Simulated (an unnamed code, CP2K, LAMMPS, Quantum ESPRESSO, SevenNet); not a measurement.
# Bulk modulus of amorphous P2O5 (63 atoms) across programs

How stiff is amorphous P2O5 (63 atoms) under an even change of volume, and do other programs and learned potentials give the same pressure and slope as plane waves?

The results are calculated values.

## (1) The cell

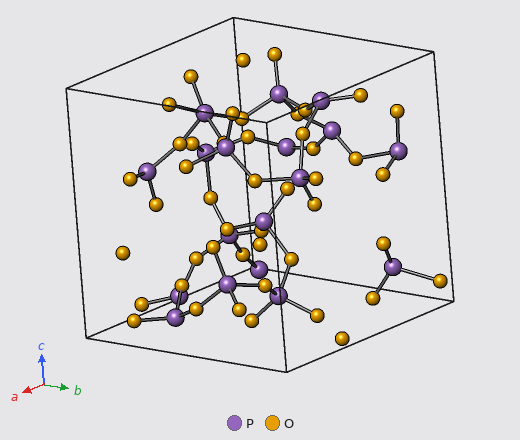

The cell (phosphorus purple, oxygen orange). Bonds to atoms that aren't drawn are left out. Some periodic images of atoms are drawn too.

The cell holds 63 atoms (18 P and 45 O), with edges of 9.42, 9.42 and 9.42 Å. Recipe: 63 atoms (18 P, 45 O) placed at random at 2.37 g/cm³, melted at 5000 K for 10 ps at fixed volume with the Morse and Coulomb pair potential with partial charges (Pedone, Malavasi, Menziani, Cormack and Segre, J. Phys. Chem. B 110, 11780 (2006)). Quenched from 5000 K to 300 K at 10 K/ps and fixed volume, held 10 ps at zero pressure. Then the atoms were relaxed with SevenNet l3i5 in the fixed cell. Then the atoms were relaxed with CP2K double zeta, PBE.

Bonds by pair of elements; cutoffs follow the first minimum of g(r), held within bounds set by covalent radii, and pairs that aren't listed don't count as bonded:

```csv
pair A-B,cutoff (Å),bonds,mean length (Å),spread (Å),shortest (Å),B about A,A about B
O-P,2.02,73,1.58,0.094,1.45,1.62,4.06
```

## (2) The reference input

Quantum ESPRESSO 7.5: Kohn-Sham DFT, PBE, SSSP efficiency 1.3.0 pseudopotentials, plane waves. Its input, pw.in, for the unchanged cell:

```
&control
  calculation = 'scf'
  pseudo_dir = './pseudo'
  outdir = './tmp'
  disk_io = 'none'
  tprnfor = .true.
  tstress = .true.
/
&system
  ibrav = 0
  nat = 63
  ntyp = 2
  ecutwfc = 60
  ecutrho = 480
  nosym = .true.
  occupations = 'smearing'
  smearing = 'fd'
  degauss = 0.003675
/
&electrons
  conv_thr = 3.2e-07
  electron_maxstep = 100
  mixing_beta = 0.4
  mixing_mode = 'plain'
  diagonalization = 'david'
/
ATOMIC_SPECIES
P 30.974 P.upf
O 15.999 O.upf
CELL_PARAMETERS angstrom
9.42467 0.00000 0.00000
0.00000 9.42467 0.00000
0.00000 0.00000 9.42467
ATOMIC_POSITIONS crystal
P 0.01079 0.22585 0.51495
P 0.83238 0.31385 0.07772
P 0.32637 0.48472 0.85218
P 0.28137 0.05263 0.54561
[... 57 atom lines left out ...]
O 0.68127 0.64738 0.20900
O 0.42610 0.56822 0.23045
K_POINTS gamma
```

```console
$ OMP_NUM_THREADS=1 mpirun -np 4 pw.x -in pw.in > output.txt
```

The job ended after 72 s (4 MPI ranks of Arm Neoverse V2, shared host; peak memory 2.4 GiB).

It converged with an r.m.s. force component of 0.26 eV/Å and a pressure of -0.32 GPa.

## (3) Programs and settings

Every level solves the same cells as single points. CPU time is summed over a level's finished runs, on a host shared with the other runs, so it is rough; the force column is the median over cells of the r.m.s. difference of force components from the reference.

| level | basis or training data | k-points | runs finished | CPU time | peak memory (GiB) | force difference (meV/Å) |
| --- | --- | --- | --- | --- | --- | --- |
| QE, PBE | plane waves, SSSP efficiency, 60/480 Ry | Γ | 5 of 5 | 24 min | 2.7 | reference |
| SevenNet l3i5 | trained on PBE(+U) plane-wave data | - | 5 of 5 | - | - | 153 |

The reference's own r.m.s. force component runs from 248 to 262 meV/Å over these cells.

## (4) Pressure against volume

The cell is scaled evenly, and at each volume CP2K double zeta, PBE relaxes the atoms again before the single points. The unchanged volume is 13.288 Å³ an atom. Pressures in GPa:

```
        level  -6 %   -3 %      0   +3 %   +6 %
      QE, PBE  1.49   0.65  -0.32  -1.64  -2.20
SevenNet l3i5  0.00  -0.77  -1.66  -2.88  -3.37
```

Energy less that of the unchanged cell at the same level, in meV an atom:

```csv
level,-6 %,-3 %,+3 %,+6 %
"QE, PBE",4.01,0.84,1.56,5.24
SevenNet l3i5,2.95,0.04,2.61,6.81
```

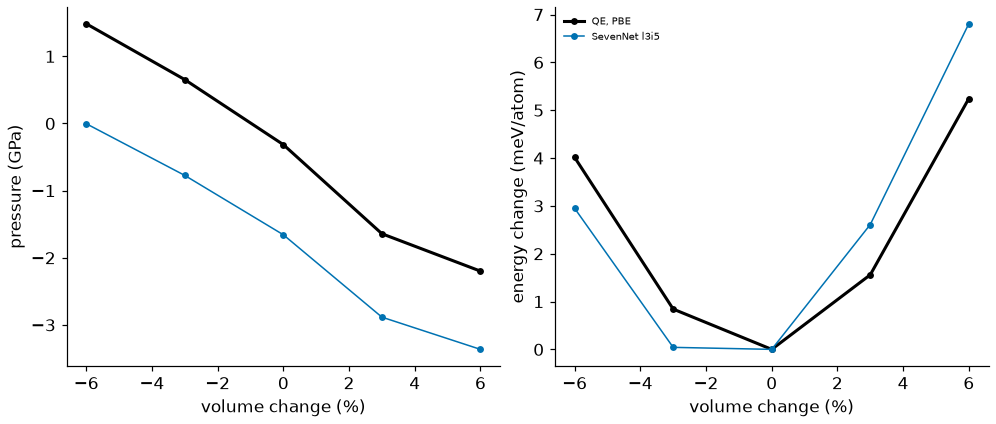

Pressure and energy against volume, by level.

## (5) Moduli

From the three volumes nearest the unchanged one: B from the slope of pressure against ln V and from the curvature of the energy, the pressure that the slope of the energy implies, and the volume change at which the printed pressure crosses zero (a dash if it doesn't within the range).

```
        level  B from pressures (GPa)  B from energies (GPa)  printed pressure (GPa)  pressure from energies (GPa)  zero pressure at (%)
      QE, PBE                    38.2                   32.2                   -0.32                         -0.14                  -1.0
SevenNet l3i5                    35.1                   35.5                   -1.66                         -0.52                     -
```

As a check by hand on the reference: from -3 to +3 % the pressure falls by 2.30 GPa while ln V grows by 0.0600, a ratio of 38.2 GPa.

Gap between the highest filled and the lowest empty level on the runs' k-points, in eV:

| level | -6 % | -3 % | 0 | +3 % | +6 % |
| --- | --- | --- | --- | --- | --- |
| QE, PBE | 2.73 | 2.70 | 2.62 | 2.54 | 2.46 |

## (6) What came out

The plane-wave reference (PBE) gives a bulk modulus of 38.2 GPa from its pressures, at a volume where its pressure is -0.32 GPa; that pressure crosses zero at -1.0 %. Learned potentials: SevenNet l3i5 35.1 GPa (-8 %); its pressure lies -1.34 GPa from the reference's. Moduli from the energies run from 32 to 36 GPa and part from those from pressures by as much as -16 % (QE, PBE); they rest on small differences of energy, and for levels other than CP2K double zeta, PBE they hold the work of leftover forces.

The reference's gap falls as the cell grows, from 2.73 eV at -6 % to 2.46 eV at +6 %.

Caveats: The atoms follow CP2K double zeta, PBE, not each level's own minimum, so these moduli only approach relaxed ones and hang on that choice. Three points at finite strain give rough moduli, at the given volume rather than at zero pressure. Pressures at a fixed plane-wave cutoff or in a small atom-centred basis hold some basis error. The quench rate of 10 K/ps is many orders above laboratory rates, so the cell is likely richer in defects and strain than a real sample. The reference samples only Γ, in a cell whose shortest periodic width is 9 Å. The reference isn't exact: its cutoffs and mesh weren't converged further here, and in our tests on small cells the SSSP efficiency potentials stood apart from two norm-conserving sets for C–F bonds most, for P–O and Y–O bonds less. Where levels are smeared, the DFT runs use Fermi–Dirac occupations at 580 K (0.05 eV), and energies are free energies.

[Logs are printed without paths, hosts, clocks, repeated set-up lines and the standing remarks that a program may print on its own settings, such as how far it seeks lower states.]

[Hosts, paths, dates, database ids (printed as entryN), source tags and the programs' standing remarks are cut or masked in the printed files.]
